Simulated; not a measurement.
# Charge state +1 of V_O-V_Sr in SrO (Fm-3m), part 2 of 2

Aim: the structure, spin and electronic states of V_O-V_Sr in SrO (Fm-3m) with charge +1. The model is a cell of 54 host atoms with 1 O and 1 Sr taken out.

Plane-wave PAW DFT, r2SCAN; relaxation and single points of a defect supercell at fixed charge in a uniform background.

So far: Set-up; Geometry, r2SCAN.

### Step 2. Geometry, r2SCAN (continued)

Level of this step: plane-wave PAW DFT, r2SCAN; relaxation of all atoms of a defect supercell at fixed charge in a uniform background; PAW set soft_1.

The steps of the relaxation:

| step | energy less that of the first step (eV) | largest force component (eV/Å) |
| --- | --- | --- |
| 1 | 0.0000 | 1.6933 |
| 2 | -1.8062 | 0.8432 |
| 3 | -2.2099 | 0.1512 |
| 4 | -2.2193 | 0.0891 |
| 5 | -2.2225 | 0.0252 |
| 6 | -2.2228 | 0.0073 |

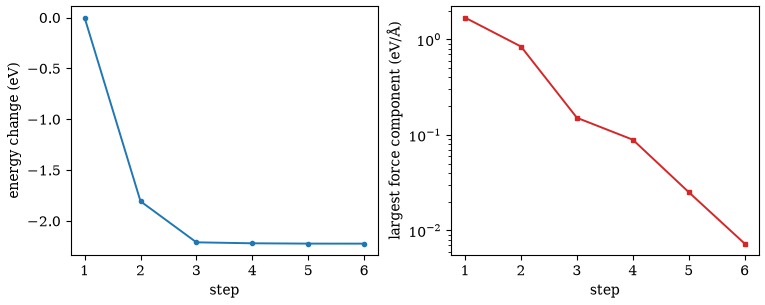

Energy and largest force along the relaxation.

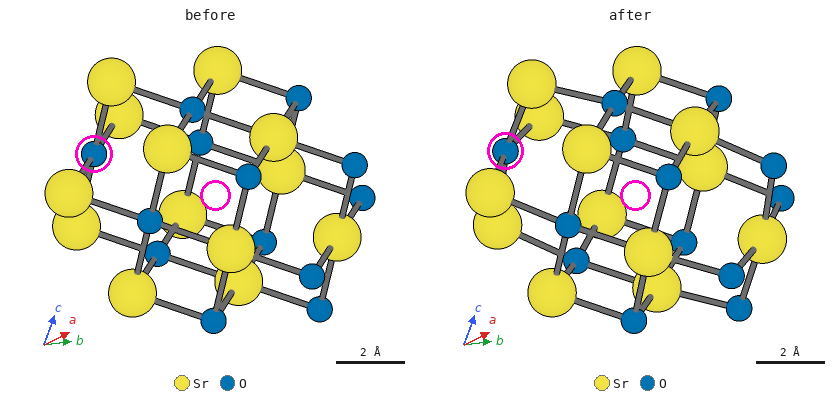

Before and after: the atoms that start within 5 Å of the centre. O29, which moves most, is ringed if it is among them. A ring with no atom in it marks the empty centre.

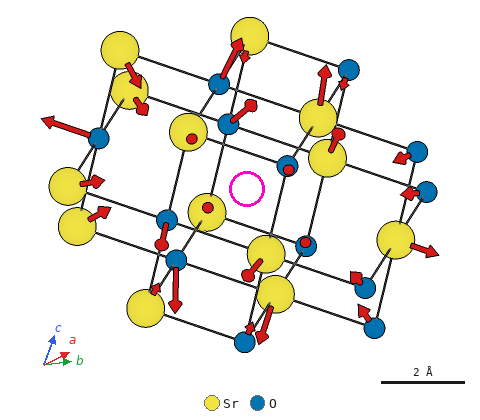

Displacements in the relaxation from the typed sites near the centre, exaggerated, the mean shift taken out; the longest in the cell stands for 0.21 Å. A ring marks the centre wherever it is empty.

The atoms that moved most (Å, from the sites as typed, ahead of the random displacement, the mean shift of all atoms taken out):

| atom | dx | dy | dz | length |
| --- | --- | --- | --- | --- |
| O29 | 0.000 | 0.000 | -0.214 | 0.214 |
| O47 | -0.002 | 0.209 | 0.039 | 0.213 |
| O35 | 0.209 | -0.002 | 0.039 | 0.212 |
| O45 | -0.208 | 0.001 | 0.040 | 0.212 |
| O33 | 0.001 | -0.208 | 0.040 | 0.211 |
| Sr44 | -0.001 | 0.190 | -0.014 | 0.191 |
| Sr32 | 0.190 | -0.001 | -0.014 | 0.191 |
| Sr42 | -0.189 | 0.001 | -0.014 | 0.190 |

The largest force component ends at 0.0073 eV/Å, within the tolerance of 0.02 eV/Å. The energy fell by 2.22 eV, counted from the randomly displaced start.

The atoms nearest to the centre after the run:

| atom | distance (Å) |
| --- | --- |
| Sr42 | 3.048 |
| Sr30 | 3.048 |
| O45 | 3.052 |
| Sr44 | 3.053 |
| O33 | 3.053 |
| Sr32 | 3.053 |
| O47 | 3.058 |
| O35 | 3.058 |

### Step 3. Single point on the relaxed structure

Defect states can disperse in a cell of this size, so the energy is taken again at a 2×2×2 shifted mesh, on the relaxed structure. This run also reports how far each state near the gap is spread, and the spin density at the nuclei.

The sampling is now a 2×2×2 shifted mesh.

qp1_M1.point/input.yaml

```yaml
crystal:
  checkpoint: "../qp1_M1.relax.run"
  host: checkpoint
total_charge: 1
basis:
  ecutwfc: 500
  xc_grid: 2
hamiltonian:
  xc: r2scan
  pseudopotentials: { kind: paw, paw: { folder: soft_1 } }
kpoints:
  mp_grid: { grid: [2, 2, 2], shift: [0.5, 0.5, 0.5] }
magnetization:
  spin_polarized: true
  initial_magnetization: 1
  spin_locking: { lock_magnetization: hard }
scf:
  occupations: { method: fermi_dirac, width: 0.01 }
  max_iter: 60
output:
  forces: true
  eigenvalues: true
  charged_corrections:
    epsilon: 3.86
    static_epsilon: 21.43
    defect_position: [0.583333, 0.583333, 0.416667]
  eigenstates: { localisation: true }
  populations: true
  efg: {}
checkpoint:
  read: "../qp1_M1.relax.run"
  write: "../qp1_M1.point.run"
  compress: false
  write_wavefunctions: false
  write_every: 100000
```

Launch:

```console
dft run input.yaml --threads 4 --pin off --max-ram 15073MiB --backend cpu --events-out ev --progress --plain --runs-dir out
```

Numbers of over 12 decimals in the logs are rounded to 6 here.

The program printed:

```text
[...]
crystal.checkpoint: the structure is that of <dir>, a `relax` run, at its step 6: its result, under r2scan at a charge of 1 e; 52 atoms read, 0 with a starting moment; crystal.structure_sha256 for this input is
Sr: output.efg is read without spin–orbit coupling, which moves field gradients at and beside such atoms by some per cent and up to a factor of two; PAW files take it under magnetization.noncollinear and magnetization.spin_orbit
[...]
Crystal: 52 atoms, lattice volume = 927.516 Å³
Basis set: ecut = 500 eV, 23505 PW (Γ), exchange–correlation on 160×160×160 points (8 copies of the dense FFT grid, shifted against one another)
Bands: 260, of which v1, the nominal top of the filled ones, is band 208 counted from 1 (207 counted from 0)
Symmetry: 1 space group operations
[...]
k-points: 4 of 8 (time reversal used)
[...]
Stability of the state it starts from, as read at its close in the collinear treatment: not read, because the mixer in use, unlike msr1, does not test its closes by its own steps (another_mixer); its run was given moments
Starting moments: Σ|m| = 1 μB on 52 of 52 sites; this step starts from the density that it was given
[...]
SCF iter  14: F=-107307.637328 eV  HF=-107307.637328 eV  |F-HF|=9.79e-9  |Δ(HF+E_count)|=   2.53e-8  Δρ=7.78e-7 (↑6.33e-7 ↓7.78e-7)  dr2=1.49e-8  dr2_τ=2.17e-10  dr2_m=5.42e-10  M=1.000 μB ∫|m|=1.216 μB  ethr=8.64e-12  ⟨swp⟩=3.0  Hψ=4391  notcnv=0
SCF 1 converged in 14 iterations: F = -107307.637328 eV  dr2 = 1.49e-8
[...]
this state was not tested for a lower state beside it, because the mixer in use, unlike msr1, does not test its closes by its own steps (another_mixer; see scf.mixing.algorithm and scf.lower_state_search)
SCF converged after 14 iterations
Magnetization: 1.0000 μB (208.0000 up, 207.0000 down)
Absolute magnetization: 1.2149 μB (∫|ρ↑−ρ↓|, with the PAW one-centre terms)
[...]
Per-site moments (μB) at R_I (Å): [(-0.000274381, 1.060782), (0.107044, 0.989699), (-0.000276153, 1.060850), [... 49 left out ...]
Free energy (F): -107307.637328 eV
[...]
Internal energy: -107307.634698 eV  (E = F + TS)
E sigma→0 (E₀):  -107307.636013 eV
Entropy (-TS):   -0.002631 eV (-0.051 meV/atom)
Fermi energy:    7.075496 (↑ 8.391424, ↓ 7.075419) eV
[...]
--- Forces (eV/Å), atoms counted from 1 ---
  atom   1  Sr     0.00069727     0.00082744    -0.01818068
  atom   2  O     -0.00084689    -0.00181780     0.00984690
  [... 22 atoms left out ...]
  atom  25  Sr    -0.03082413    -0.03202801     0.00463173
  [... 4 atoms left out ...]
  atom  30  Sr    -0.00724694     0.00709157     0.01238600
  [... 1 atom left out ...]
  atom  32  Sr    -0.01023981     0.00522943     0.01388325
  atom  33  O     -0.02044087     0.01975135    -0.00644975
  [... 1 atom left out ...]
  atom  35  O     -0.02344779     0.01974363    -0.00064830
  [... 6 atoms left out ...]
  atom  42  Sr     0.00768126    -0.00741332     0.01386046
  [... 1 atom left out ...]
  atom  44  Sr     0.00567874    -0.01119573     0.01467486
  atom  45  O      0.02062457    -0.02014209    -0.00714496
  [... 1 atom left out ...]
  atom  47  O      0.01945622    -0.02431593    -0.00057440
  [... 1 atom left out ...]
  atom  49  O      0.00086964     0.00114506     0.00365526
  [... 3 atoms left out ...]
  max |Σ_I F_I| component: 5.00e-3 eV/Å
--- PAW observables at the nuclei: V_zz in 10²¹ V/m², potentials from the cell's mean, atoms counted from 1 ---
  [... 48 lines on atoms farther from the defect left out ...]
  atom  25  Sr V_zz =    +1.942128   η = 0.7188   by run symmetry: allowed
            electrostatic potential = -5510.829983 V   contact ρ = 414135.365459 e/Å³   contact ρ_s (e/Å³): all electrons -0.132903, valence -0.127493
  [... 8 lines on atoms farther from the defect left out ...]
  atom  30  Sr V_zz =   +12.361662   η = 0.1416   by run symmetry: allowed
[...]
atom  32  Sr V_zz =   +12.354705   η = 0.1387   by run symmetry: allowed
[...]
atom  33  O  V_zz =    +4.366990   η = 0.0098   by run symmetry: allowed
[...]
atom  35  O  V_zz =    +4.321388   η = 0.0168   by run symmetry: allowed
[...]
atom  42  Sr V_zz =   +12.360503   η = 0.1422   by run symmetry: allowed
[...]
atom  44  Sr V_zz =   +12.351195   η = 0.1382   by run symmetry: allowed
[...]
atom  45  O  V_zz =    +4.345130   η = 0.0103   by run symmetry: allowed
[...]
atom  47  O  V_zz =    +4.319083   η = 0.0167   by run symmetry: allowed
[...]
atom  49  O  V_zz =    +1.047537   η = 0.2034   by run symmetry: allowed
[...]
--- Charged-cell corrections in eV (Makov–Payne, q = +1.000 e, ε = 3.860 of the electrons, 21.430 with the ions) ---
[...]
E_corr1          = +0.552417  (monopole, q²α_M/2εL)
  F Makov-Payne    = n/a  (the rows are of the electrons' constant alone; dft place-levels tells what screens the charge)
[...]
--- Band table (eV; the first three rows and the last of 8) ---
[...]
[... further k-points left out ...]
--- Löwdin populations: 52 sites ---
  site symbol       q [e]    m [muB]
     0     Sr      8.3291    -0.0004
     1      O      7.3199     0.1131
  [... 22 atoms left out ...]
    24     Sr      8.3217    -0.0034
  [... 4 atoms left out ...]
    29     Sr      8.3130    -0.0018
  [... 1 atom left out ...]
    31     Sr      8.3131    -0.0018
    32      O      7.2830     0.1898
  [... 1 atom left out ...]
    34      O      7.2842     0.1877
  [... 6 atoms left out ...]
    41     Sr      8.3130    -0.0018
  [... 1 atom left out ...]
    43     Sr      8.3131    -0.0018
    44      O      7.2835     0.1889
  [... 1 atom left out ...]
    46      O      7.2843     0.1875
  [... 1 atom left out ...]
    48      O      7.3736     0.0001
  [... 3 atoms left out ...]
  spilling = 0.018024 (of n_electrons = 415.000000)
```

Run time: 4.6 min. Hardware: 4 threads of Arm Neoverse V2, shared host; peak memory 6.2 GiB.

Under r2SCAN at a 2×2×2 shifted mesh the largest force component on this structure is 0.04 eV/Å.

From eigenstates.tsv, first k-point; energies on the run's zero. The participation number counts the atoms that a state is spread over, of 52; bands count from 0.

| spin | band | energy (eV) | occupation | participation | largest share on | share |
| --- | --- | --- | --- | --- | --- | --- |
| down | 201 | 6.929 | 1.00 | 18.6 | O43 | 0.09 |
| down | 202 | 6.968 | 1.00 | 17.2 | O4 | 0.10 |
| down | 203 | 6.971 | 1.00 | 20.5 | O31 | 0.08 |
| down | 204 | 7.006 | 1.00 | 13.5 | O29 | 0.21 |
| down | 205 | 7.018 | 1.00 | 17.0 | O27 | 0.10 |
| down | 206 | 7.050 | 0.93 | 10.5 | O29 | 0.26 |
| down | 207 | 7.148 | 0.00 | 9.3 | O35 | 0.15 |
| down | 208 | 9.782 | 0.00 | 8.7 | Sr48 | 0.17 |
| down | 209 | 11.471 | 0.00 | 41.9 | Sr34 | 0.04 |
| down | 210 | 11.489 | 0.00 | 46.5 | Sr1 | 0.03 |
| down | 211 | 11.509 | 0.00 | 45.3 | Sr48 | 0.04 |
| up | 202 | 6.894 | 1.00 | 15.0 | O31 | 0.12 |
| up | 203 | 6.905 | 1.00 | 19.6 | O29 | 0.10 |
| up | 204 | 6.905 | 1.00 | 20.5 | O31 | 0.08 |
| up | 205 | 6.939 | 1.00 | 8.0 | O29 | 0.32 |
| up | 206 | 6.999 | 1.00 | 20.2 | O27 | 0.08 |
| up | 207 | 7.007 | 1.00 | 12.3 | O27 | 0.11 |
| up | 208 | 9.770 | 0.00 | 8.6 | Sr48 | 0.17 |
| up | 209 | 11.470 | 0.00 | 41.9 | Sr34 | 0.04 |
| up | 210 | 11.489 | 0.00 | 46.5 | Sr1 | 0.03 |
| up | 211 | 11.509 | 0.00 | 45.3 | Sr48 | 0.04 |
| up | 212 | 11.953 | 0.00 | 37.9 | Sr48 | 0.08 |

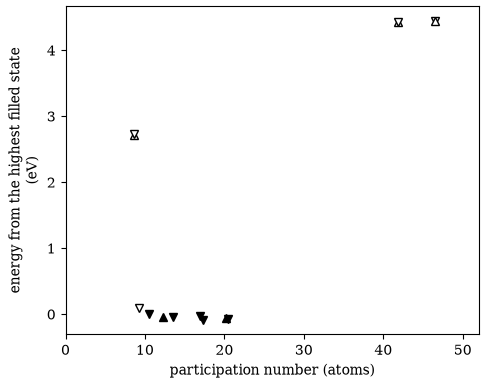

States next to the filling edge at the first k-point: energy against spread. Filled marks are occupied, open marks empty; triangles up and down are the spins.

Under r2SCAN at the first k-point of a 2×2×2 shifted mesh, the highest filled state is spin down, spread over 10 of 52 atoms, and the lowest empty one, 0.10 eV above it, is spin down, spread over 9 of 52 atoms.

Löwdin populations of the atoms near the centre, and their excess over far atoms of the same element, which can also hold differences between inequivalent host sites (the log counts sites from 0):

| atom | distance from the centre (Å) | electrons | excess |
| --- | --- | --- | --- |
| Sr42 | 3.05 | 8.313 | -0.014 |
| Sr30 | 3.05 | 8.313 | -0.014 |
| O45 | 3.05 | 7.283 | -0.075 |
| Sr44 | 3.05 | 8.313 | -0.014 |
| O33 | 3.05 | 7.283 | -0.075 |
| Sr32 | 3.05 | 8.313 | -0.014 |
| O47 | 3.06 | 7.284 | -0.074 |
| O35 | 3.06 | 7.284 | -0.074 |

The largest moments in the atoms' spheres: O33 0.17, O45 0.17, O35 0.17, O47 0.17, O2 0.11, O31 0.04 μB.

Contact couplings A = (2/3) μ0 ge μB gN μN ρs / (2S h), for each element's most abundant magnetic isotope:

| atom | isotope | distance from the centre (Å) | contact spin density (e/Å³) | A (MHz) |
| --- | --- | --- | --- | --- |
| O33 | 17O | 3.05 | 0.162 | -14.5 |
| O45 | 17O | 3.05 | 0.161 | -14.5 |
| O35 | 17O | 3.06 | 0.160 | -14.4 |
| O47 | 17O | 3.06 | 0.160 | -14.4 |
| O2 | 17O | 6.40 | 0.104 | -9.3 |
| Sr25 | 87Sr | 3.81 | -0.133 | 3.8 |
| Sr28 | 87Sr | 3.82 | -0.132 | 3.8 |
| Sr15 | 87Sr | 3.82 | -0.121 | 3.5 |
| Sr38 | 87Sr | 3.82 | -0.121 | 3.5 |
| O31 | 17O | 5.91 | 0.0382 | -3.4 |

From the caveats of place-levels on the r2SCAN run of this state at a 2×2×2 shifted mesh, each cut to its opening words:

- charge +1 (1 μB): it parts from the run at its places by a charge that spreads by about 2.7 Å along one vector (1.5 Å or more is wide), by its potential at epsilon 3.86, taken [...]
- charge +1 (1 μB): its alignment with the host at atomic sites is doubtful: the cell is too small to show whether the defect's potential has decayed: take a larger one
- charge +1 (1 μB): the far atoms show a dipole or second moment of the defect's charge, for which the correction takes or leaves out 8.54 eV: further moments aren't read, and the [...]
- charge +1 (1 μB): flagged: stability check not made

### Step 4. Summary of results

| Property | Result |
| --- | --- |
| charge | +1 |
| total moment | 1.00 μB, locked in the input |
| energy gained in the first finished relaxation of this state as set up | 2.22 eV, from the randomly displaced start |
| largest displacement from the ideal sites | 0.21 Å |
| atoms nearest to the centre | Sr 3.05, Sr 3.05, O 3.05, Sr 3.05, O 3.05, Sr 3.05, O 3.06, O 3.06 Å |
| correction by place-levels, image charge and alignment (r2SCAN) | -0.43 eV |
| highest filled state at the first k-point | spin down, spread over 10 of 52 atoms |
| lowest empty state at the first k-point | 0.10 eV above it, spin down, spread over 9 of 52 atoms |
| largest moment in an atom's sphere | 0.17 μB on O33; 3 others come within a tenth of that |
| largest contact hyperfine coupling | -14.5 MHz (17O, O33) |

**Reading.** At charge +1 the cell relaxes by 2.22 eV from its start (a figure that depends in part on that start) in its first finished relaxation; after the last one (r2SCAN) atoms stand up to 0.21 Å from the ideal sites; at the first k-point the highest filled state is spread over 10 of 52 atoms and the lowest empty one lies 0.10 eV above it. place-levels (r2SCAN) holds charge +1 at 1 μB, and puts (+1/0) at 0.09 eV above the valence top, with a gap of 3.80 eV. The energy fell by 2.223 eV from the randomly displaced start; against the sites as typed, O29 ends farthest off, by 0.21 Å, once the mean shift is taken out. Against a neutral run at the same places, place-levels reads the difference in charge as wide (2.69 Å where it is widest against the cell, wide from 1.55 Å); the carrier so read can be that of either run. What this leaves open: r2SCAN makes the gap too small and tends to spread out bound carriers.

[Logs are printed without paths, hosts, clocks, repeated set-up lines and the standing remarks that a program may print on its own settings, such as how far it seeks lower states.]

[Hosts, paths, dates, database ids (printed as entryN), source tags and the programs' standing remarks are cut or masked in the printed files.]

[A defect's name tells the site on which it was built; relaxed atoms can leave that site.]

[For some hosts the program warned that the k-mesh of the response run may be too coarse for force constants and the static dielectric constant; such warnings are not shown here.]
